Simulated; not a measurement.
**Run report: CH5Cl2In, geometry relaxation (part 1 of 2)**

The run: geometry relaxation of CH5Cl2In. Method and program: RKS PBE0-D4/def2-TZVP.

The geometry is a transition state displaced along its imaginary mode. The reaction was set up to form In1–H6 and C2–H5 and to break In1–C2 and H5–H6 (atoms counted from 1 in the order of the input); sticks are drawn by distance alone. Figures and captions count atoms from 1; the log counts them from 0 in places.

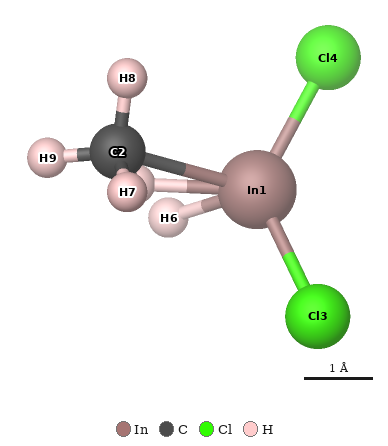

Figure 1. The structure as given in the input (ball-and-stick view, seen at a tilt; atoms are numbered from 1 in the order of the input). Sticks mark near contacts.

The input
```yaml
crystal:
  periodic: [false, false, false]
  atoms:
    - {symbol: In, position_ang: [-1.192891, 0.497807, -0.071739]}
    - {symbol: C, position_ang: [1.104204, -0.318322, 0.022378]}
    - {symbol: Cl, position_ang: [-1.890273, 0.421997, -2.306797]}
    - {symbol: Cl, position_ang: [-1.422879, 2.216934, 1.463021]}
    - {symbol: H, position_ang: [0.076307, -0.752725, 0.318537]}
    - {symbol: H, position_ang: [-1.191764, -1.066964, 0.639867]}
    - {symbol: H, position_ang: [1.350979, -0.252539, -1.054866]}
    - {symbol: H, position_ang: [1.641534, 0.507266, 0.575242]}
    - {symbol: H, position_ang: [1.524683, -1.253355, 0.414457]}
basis:
  gaussian: {orbitals: def2-TZVP}
hamiltonian: {xc: pbe0, dispersion: d4}
relax: {f_tol: 0.005, max_steps: 200}
```

Launched with:
```bash
dft run in.yaml --threads 8 --pin off --events-out ev --progress --plain --max-ram 19148MiB
```

Log
```
Functional definition: PBE0
  name "PBE0"
  cite "Adamo & Barone, J. Chem. Phys. 110, 6158 (1999) doi:10.1063/1.478522"
  cite "Perdew, Burke & Ernzerhof, Phys. Rev. Lett. 77, 3865 (1996) doi:10.1103/PhysRevLett.77.3865"
  parent pbe
  parameter a = 0.25
  parameter kappa = 0.804
  parameter beta = 0.06672455060314922
  exchange = (1 - a)*pbe_x(kappa = kappa, mu = beta*pi^2/3) + a*exact_x
  correlation = pbe_c(beta = beta)
1417 factors; their error is unknown
mean field evaluation 1: about -31324.3317 eV, gradient 5.1e1 eV
mean field evaluation 2: about -31322.0975 eV, gradient 5.7e1 eV
mean field evaluation 4: about -31330.1331 eV, gradient 2.1e0 eV
mean field evaluation 8: about -31330.1412 eV, gradient 2.9e-2 eV
mean field evaluation 16: about -31330.2518 eV, gradient 1.4e-4 eV
mean field -31330.25178643 eV, -1151.3655167440 hartree, gradient 2.6e-5 eV, S^2 0.000000; 0 other end points of the search recorded, 0 dependent functions left out
the calculation of the forces begins
reference -31330.25182659 eV, -1151.3655182196 hartree; 33, 33 occupied and 152, 152 virtual orbitals, 1417 factors
relax step   1: F+E_penalty+E_count = -31330.42745142 eV  Δ(F+E_penalty+E_count) = +0.000e0 eV  max|allowed force component| = 2.041e0 eV/Å  Δτ_max = 0.0000 Å  (28 SCF iters, accepted)
these checks for a lower state are left out or cut short: starts, cluster_reference, orbital_swaps, neighbouring_geometries, increment
1417 factors; their error is unknown
mean field -31331.03245696 eV, -1151.3942058568 hartree, gradient 1.1e-5 eV, S^2 0.000000; 0 other end points of the search recorded, 0 dependent functions left out
[... from here on the field's lines of each further geometry are left out, up to the last ...]
relax step   2: F+E_penalty+E_count = -31331.20498382 eV  Δ(F+E_penalty+E_count) = -7.775e-1 eV  max|allowed force component| = 1.325e0 eV/Å  Δτ_max = 0.1945 Å  (34 SCF iters, accepted)
relax step   3: F+E_penalty+E_count = -31331.80402255 eV  Δ(F+E_penalty+E_count) = -5.990e-1 eV  max|allowed force component| = 6.684e-1 eV/Å  Δτ_max = 0.1919 Å  (34 SCF iters, accepted)
relax step   4: F+E_penalty+E_count = -31332.07962723 eV  Δ(F+E_penalty+E_count) = -2.756e-1 eV  max|allowed force component| = 5.603e-1 eV/Å  Δτ_max = 0.1996 Å  (29 SCF iters, accepted)
relax step   5: F+E_penalty+E_count = -31332.17005007 eV  Δ(F+E_penalty+E_count) = -9.042e-2 eV  max|allowed force component| = 2.435e-1 eV/Å  Δτ_max = 0.2000 Å  (28 SCF iters, accepted)
relax step   6: F+E_penalty+E_count = -31332.19209289 eV  Δ(F+E_penalty+E_count) = -2.204e-2 eV  max|allowed force component| = 3.878e-1 eV/Å  Δτ_max = 0.1592 Å  (28 SCF iters, accepted)
relax step   7: F+E_penalty+E_count = -31332.22569609 eV  Δ(F+E_penalty+E_count) = -3.360e-2 eV  max|allowed force component| = 9.891e-2 eV/Å  Δτ_max = 0.2000 Å  (28 SCF iters, accepted)
relax step   8: F+E_penalty+E_count = -31332.22400348 eV  Δ(F+E_penalty+E_count) = +1.693e-3 eV  max|allowed force component| = 5.345e-1 eV/Å  Δτ_max = 0.1951 Å  (27 SCF iters, rejected (line search))
relax step   9: F+E_penalty+E_count = -31332.23629726 eV  Δ(F+E_penalty+E_count) = -1.060e-2 eV  max|allowed force component| = 6.748e-2 eV/Å  Δτ_max = 0.0974 Å  (30 SCF iters, accepted)
relax step  10: F+E_penalty+E_count = -31332.24297035 eV  Δ(F+E_penalty+E_count) = -6.673e-3 eV  max|allowed force component| = 5.647e-2 eV/Å  Δτ_max = 0.0977 Å  (29 SCF iters, accepted)
relax step  11: F+E_penalty+E_count = -31332.24431164 eV  Δ(F+E_penalty+E_count) = -1.341e-3 eV  max|allowed force component| = 1.704e-1 eV/Å  Δτ_max = 0.1061 Å  (29 SCF iters, accepted)
relax step  12: F+E_penalty+E_count = -31332.24692353 eV  Δ(F+E_penalty+E_count) = -2.612e-3 eV  max|allowed force component| = 5.276e-2 eV/Å  Δτ_max = 0.0487 Å  (29 SCF iters, accepted)
relax step  13: F+E_penalty+E_count = -31332.24799026 eV  Δ(F+E_penalty+E_count) = -1.067e-3 eV  max|allowed force component| = 1.801e-2 eV/Å  Δτ_max = 0.0750 Å  (29 SCF iters, accepted)
relax step  14: F+E_penalty+E_count = -31332.24854633 eV  Δ(F+E_penalty+E_count) = -5.561e-4 eV  max|allowed force component| = 9.023e-3 eV/Å  Δτ_max = 0.0536 Å  (29 SCF iters, accepted)
relax step  15: F+E_penalty+E_count = -31332.23660378 eV  Δ(F+E_penalty+E_count) = +1.194e-2 eV  max|allowed force component| = 6.084e-1 eV/Å  Δτ_max = 0.1979 Å  (28 SCF iters, rejected (line search))
relax step  16: F+E_penalty+E_count = -31332.24769935 eV  Δ(F+E_penalty+E_count) = +8.470e-4 eV  max|allowed force component| = 6.311e-2 eV/Å  Δτ_max = 0.0376 Å  (29 SCF iters, rejected (line search))
relax step  17: F+E_penalty+E_count = -31332.24875894 eV  Δ(F+E_penalty+E_count) = -2.126e-4 eV  max|allowed force component| = 5.048e-3 eV/Å  Δτ_max = 0.0183 Å  (30 SCF iters, accepted)
relax step  18: F+E_penalty+E_count = -31332.24896301 eV  Δ(F+E_penalty+E_count) = -2.041e-4 eV  max|allowed force component| = 8.932e-2 eV/Å  Δτ_max = 0.0775 Å  (29 SCF iters, accepted)
relax step  19: F+E_penalty+E_count = -31332.24931511 eV  Δ(F+E_penalty+E_count) = -3.521e-4 eV  max|allowed force component| = 2.701e-2 eV/Å  Δτ_max = 0.0096 Å  (31 SCF iters, accepted)
relax step  20: F+E_penalty+E_count = -31332.24946946 eV  Δ(F+E_penalty+E_count) = -1.543e-4 eV  max|allowed force component| = 1.946e-3 eV/Å  Δτ_max = 0.0194 Å  (30 SCF iters, accepted)
relax step  21: F+E_penalty+E_count = -31332.24961845 eV  Δ(F+E_penalty+E_count) = -1.490e-4 eV  max|allowed force component| = 2.869e-2 eV/Å  Δτ_max = 0.0556 Å  (29 SCF iters, accepted)
relax step  22: F+E_penalty+E_count = -31332.24954785 eV  Δ(F+E_penalty+E_count) = +7.061e-5 eV  max|allowed force component| = 3.286e-2 eV/Å  Δτ_max = 0.0360 Å  (28 SCF iters, rejected (line search))
relax step  23: F+E_penalty+E_count = -31332.24970593 eV  Δ(F+E_penalty+E_count) = -8.748e-5 eV  max|allowed force component| = 8.381e-3 eV/Å  Δτ_max = 0.0172 Å  (30 SCF iters, accepted)
relax step  24: F+E_penalty+E_count = -31332.24971651 eV  Δ(F+E_penalty+E_count) = -1.057e-5 eV  max|allowed force component| = 1.020e-2 eV/Å  Δτ_max = 0.0252 Å  (30 SCF iters, accepted)
relax step  25: F+E_penalty+E_count = -31332.24974676 eV  Δ(F+E_penalty+E_count) = -3.025e-5 eV  max|allowed force component| = 8.154e-3 eV/Å  Δτ_max = 0.0078 Å  (31 SCF iters, accepted)
relax step  26: F+E_penalty+E_count = -31332.24975446 eV  Δ(F+E_penalty+E_count) = -7.699e-6 eV  max|allowed force component| = 3.197e-3 eV/Å  Δτ_max = 0.0038 Å  (31 SCF iters, accepted)
relax step  27: F+E_penalty+E_count = -31332.24975822 eV  Δ(F+E_penalty+E_count) = -3.762e-6 eV  max|allowed force component| = 1.751e-3 eV/Å  Δτ_max = 0.0057 Å  (31 SCF iters, accepted)
the calculation of the forces begins
reference -31332.08073942 eV, -1151.4327295264 hartree; 33, 33 occupied and 152, 152 virtual orbitals, 1417 factors
relax step  28: F+E_penalty+E_count = -31332.24976046 eV  Δ(F+E_penalty+E_count) = -2.235e-6 eV  max|allowed force component| = 1.250e-3 eV/Å  Δτ_max = 0.0072 Å  (31 SCF iters, accepted)
1417 factors; their error is unknown
mean field evaluation 224: about -31332.0807 eV, gradient 5.6e-2 eV
```

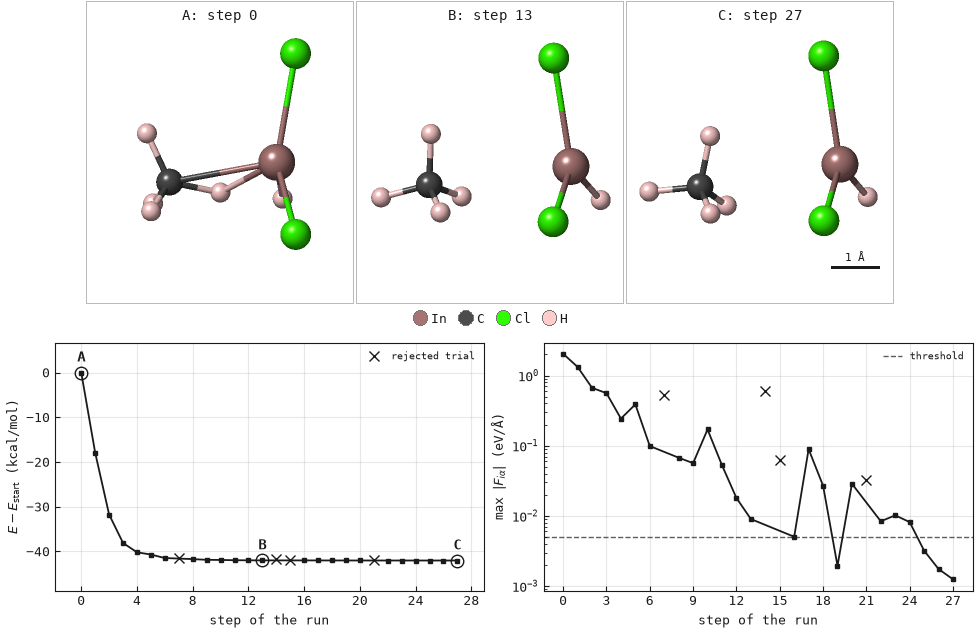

Figure 2. Frames of the relaxation (ball-and-stick view, seen at a tilt) above the curves, on which the letters mark them (the first geometry is step 0 here and step 1 in the log).

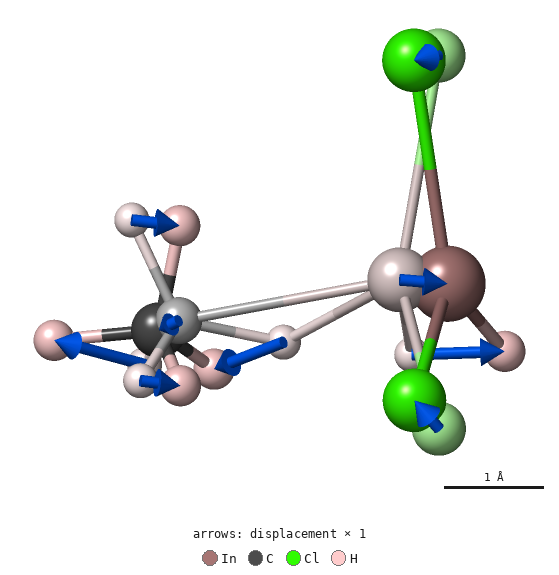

Figure 3. Start (faint) and end (solid) with the displacements as blue arrows, at true length (ball-and-stick view, seen at a tilt). The two geometries are laid on each other by the best rigid fit. The atom that moves furthest after the best rigid fit is H9 (1.10 Å). Largest moves by element: H 1.10 Å, In 0.49 Å, Cl 0.41 Å, C 0.29 Å. Among the contacts that change: In1–H5 1.824 → 3.116 Å, In1–C2 2.440 → 3.131 Å, C2–H5 1.155 → 1.091 Å, C2–H8 1.130 → 1.093 Å. Bonds break: In1–C2 (2.44 → 3.13 Å), In1–H5 (1.82 → 3.12 Å). Among the angles that change: H5–C2–H9 85.9° → 108.6°, Cl3–In1–Cl4 128.8° → 111.7°, H5–C2–H8 125.0° → 110.7°. After 27 geometry steps the energy has fallen by 42.0 kcal/mol. The largest force component goes from 2 to 0.0013 eV/Å. The line search rejected the trial steps at points 7, 14, 15, 21 (counted from 0) and went back. (Atoms are counted from 1 in the order of the input.)

```
mean field -31332.08069929 eV, -1151.4327280520 hartree, gradient 8.1e-6 eV, S^2 0.000000; 1 other end points of the search recorded, 0 dependent functions left out
the calculation of the forces begins
reference -31332.08073942 eV, -1151.4327295264 hartree; 33, 33 occupied and 152, 152 virtual orbitals, 1417 factors
Total energy: -31332.24980058 eV, -1151.4389424095 hartree
Atom 0 at    -1.672377     0.420399     0.010434 Å, force     0.000017    -0.000435    -0.000367 eV/Å
Atom 1 at     1.319180    -0.500503     0.075761 Å, force    -0.001250     0.000588     0.000652 eV/Å
Atom 2 at    -1.655379     0.704031    -2.290401 Å, force     0.000034    -0.000044    -0.000133 eV/Å
Atom 3 at    -1.207954     2.400578     1.122890 Å, force     0.000205     0.000573     0.000331 eV/Å
Atom 4 at     0.833975    -1.344529     0.567920 Å, force     0.000326    -0.000246     0.000075 eV/Å
Atom 5 at    -2.128945    -1.015746     0.783981 Å, force    -0.000251    -0.000247     0.000242 eV/Å
Atom 6 at     0.953579    -0.388652    -0.947669 Å, force     0.000679     0.000661     0.000561 eV/Å
Atom 7 at     1.166947     0.418362     0.646828 Å, force    -0.000267    -0.000354    -0.000916 eV/Å
Atom 8 at     2.390874    -0.693841     0.030357 Å, force     0.000506    -0.000496    -0.000445 eV/Å
Dipole moment:     0.088914    -0.524744     0.249269 e Å
```

Trajectory as extended XYZ (Å, eV, eV/Å), 24 of the 28 frames kept, from step=1 to step=28
```
9
Properties=species:S:1:pos:R:3:forces:R:3 step=1 energy=-31330.42745
In   -1.1929    0.4978   -0.0717   -2.0214   0.6004  -0.2678
C     1.1042   -0.3183    0.0224    2.0412  -0.0074   0.0132
Cl   -1.8903    0.4220   -2.3068    0.2777   0.2783   0.2671
Cl   -1.4229    2.2169    1.4630    0.1545   0.1525  -0.2288
H     0.0763   -0.7527    0.3185    1.9224   0.4876  -0.1507
H    -1.1918   -1.0670    0.6399   -1.5352  -0.5657   0.4380
H     1.3510   -0.2525   -1.0549   -0.3462  -0.1926   0.4919
H     1.6415    0.5073    0.5752   -1.1094  -0.7602  -0.3380
H     1.5247   -1.2534    0.4145    0.6163   0.0070  -0.2247
9
Properties=species:S:1:pos:R:3:forces:R:3 step=2 energy=-31331.20498
In   -1.2997    0.4856   -0.0571   -1.3251  -0.4347   0.2911
C     1.1888   -0.3345    0.0154    0.4499  -0.6272   0.3498
Cl   -1.8784    0.4539   -2.3039    0.1740   0.2822  -0.0127
Cl   -1.4186    2.2417    1.4428    0.1385   0.2126  -0.1862
H     0.1712   -0.7315    0.3150    1.3129   0.7125  -0.3009
H    -1.3786   -1.1047    0.6787   -0.7982   0.2061   0.0207
H     1.3662   -0.2574   -1.0620   -0.1743  -0.0749   0.2164
H     1.6272    0.5115    0.5737   -0.5675  -0.3631  -0.1571
H     1.6218   -1.2644    0.3976    0.7897   0.0866  -0.2210
9
Properties=species:S:1:pos:R:3:forces:R:3 step=3 energy=-31331.80402
In   -1.4667    0.4422   -0.0243   -0.6684  -0.4322   0.3645
C     1.2781   -0.3771    0.0214    0.3420  -0.3752   0.0812
Cl   -1.8588    0.5155   -2.3077    0.1057   0.2319   0.0104
Cl   -1.4047    2.2818    1.3962    0.0763   0.0331  -0.2617
H     0.2886   -0.7013    0.3110   -0.2639   0.0465   0.0483
H    -1.5659   -1.1243    0.7156   -0.3862   0.2741  -0.0625
H     1.3552   -0.2611   -1.0587    0.1048   0.0092   0.0669
H     1.5877    0.5050    0.5782    0.0837  -0.0447  -0.0509
H     1.7864   -1.2805    0.3684    0.6060   0.2573  -0.1962
9
Properties=species:S:1:pos:R:3:forces:R:3 step=5 energy=-31332.17005
In   -1.7501    0.3922    0.0198   -0.1677   0.0790   0.0261
C     1.4548   -0.4565    0.0445    0.0969  -0.1003   0.0066
Cl   -1.9637    0.7222   -2.2691    0.0756   0.0067   0.1042
Cl   -1.5927    2.3797    1.2197    0.0509  -0.1383  -0.1133
H     0.4815   -0.7668    0.4145   -0.2435  -0.0561   0.1063
H    -1.9287   -1.1283    0.7572   -0.0281   0.0452  -0.0135
H     1.4096   -0.2856   -1.0310    0.0620   0.0039   0.0300
H     1.7753    0.4406    0.5715    0.0510  -0.0093  -0.0387
H     2.1138   -1.2973    0.2729    0.1030   0.1691  -0.1078
9
Properties=species:S:1:pos:R:3:forces:R:3 step=6 energy=-31332.19209
In   -1.7869    0.3844    0.0140   -0.0914   0.1672  -0.0515
C     1.4637   -0.4764    0.0619   -0.0182  -0.3189  -0.0469
Cl   -1.9333    0.7757   -2.2728    0.0586  -0.0579   0.1222
Cl   -1.5924    2.3977    1.1634    0.0398  -0.1568  -0.0554
H     0.5431   -0.8586    0.5291    0.2331   0.0095  -0.0672
H    -1.9932   -1.1281    0.7515   -0.0155   0.0262  -0.0123
H     1.2933   -0.2800   -1.0054    0.1019  -0.0882   0.2504
H     1.7668    0.4390    0.5663    0.0405   0.0311  -0.0021
H     2.2387   -1.2535    0.1921   -0.3488   0.3878  -0.1373
```

Run time: the PBE0-D4/def2-TZVP run behind this (9 atoms in its input) took 60 s on 8 threads of Arm Neoverse V1. The host was shared with other jobs. The program was a development build.
